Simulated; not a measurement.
## Run report: HS3, single-point calculation

The run: single-point calculation of HS3, multiplicity 2, SMILES [S]SS. Method and program: UKS r2SCAN-D4/def2-TZVPP.

The geometry is a minimum found at another level. The geometry comes from this level: PBE0-D4/def2-TZVP.

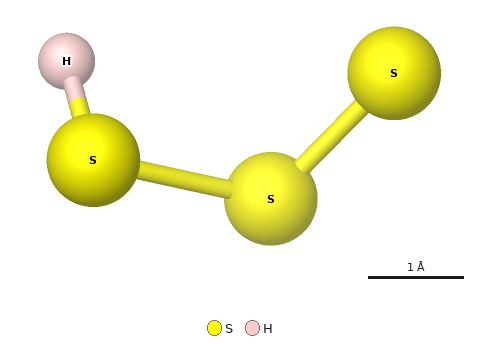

*The input geometry (ball-and-stick view, seen at a tilt).*

Bond lengths as drawn: H–S 1.35 Å and S–S 1.93 to 2.09 Å.

## Input
```yaml
crystal:
  periodic: [false, false, false]
  atoms:
    - {symbol: S, position_ang: [0.878439, -0.170125, 1.852071]}
    - {symbol: S, position_ang: [-0.743728, -0.161640, 0.800243]}
    - {symbol: S, position_ang: [-0.401318, 0.692055, -1.073129]}
    - {symbol: H, position_ang: [0.266608, -0.360290, -1.579185]}
basis:
  gaussian: {orbitals: def2-TZVPP}
magnetization: {spin_polarized: true, initial_magnetization: 1}
hamiltonian: {xc: r2scan, dispersion: d4}
```

Launch command:
```bash
dft run in.yaml --threads 2 --pin off --events-out ev --progress --plain --max-ram 4352MiB
```

## What the program printed
```
Functional definition: r2SCAN
  name "r2SCAN"
  cite "Furness, Kaplan, Ning, Perdew & Sun, J. Phys. Chem. Lett. 11, 8208 (2020) doi:10.1021/acs.jpclett.0c02405"
  cite "Furness, Kaplan, Ning, Perdew & Sun, J. Phys. Chem. Lett. 11, 9248 (2020) doi:10.1021/acs.jpclett.0c03077"
  parent r2scan
  parameter k0 = 0.174
  parameter k1 = 0.065
  parameter a1 = 4.9479
  exchange = r2scan_x(k0 = k0, k1 = k1, a1 = a1)
  correlation = r2scan_c
911 factors; their error is unknown
mean field evaluation 1: about -32520.3869 eV, gradient 1.2e1 eV
mean field evaluation 2: about -32519.2400 eV, gradient 1.9e1 eV
mean field evaluation 4: about -32521.1191 eV, gradient 2.0e0 eV
mean field evaluation 8: about -32521.1360 eV, gradient 1.4e-1 eV
mean field evaluation 16: about -32521.1267 eV, gradient 5.5e-4 eV
mean field -32521.12668674 eV, -1195.1293621261 hartree, gradient 5.1e-5 eV, S^2 0.756879; 1 other end points of the search recorded, 0 dependent functions left out
reference -32521.12669642 eV, -1195.1293624821 hartree; 25, 24 occupied and 115, 116 virtual orbitals, 911 factors
Total energy: -32521.15251895 eV, -1195.1303114427 hartree
```

## Results in brief

```json
{"quantity": "outcome", "value": "converged"}
{"quantity": "total energy", "value": "−32521.1525 eV"}
{"quantity": "mean-field energy", "value": "−32521.1267 eV"}
{"quantity": "dispersion energy", "value": "−0.0258 eV"}
{"quantity": "⟨S²⟩", "value": "0.757"}
{"quantity": "SCF solution under orbital rotations", "value": "stable"}
{"quantity": "hardware", "value": "2 threads of Intel Xeon @ 2.50GHz, 31 GiB of memory available, shared host"}
{"quantity": "wall time", "value": "6 s (CPU time 11 s)"}
{"quantity": "peak memory", "value": "0.23 GiB"}
```
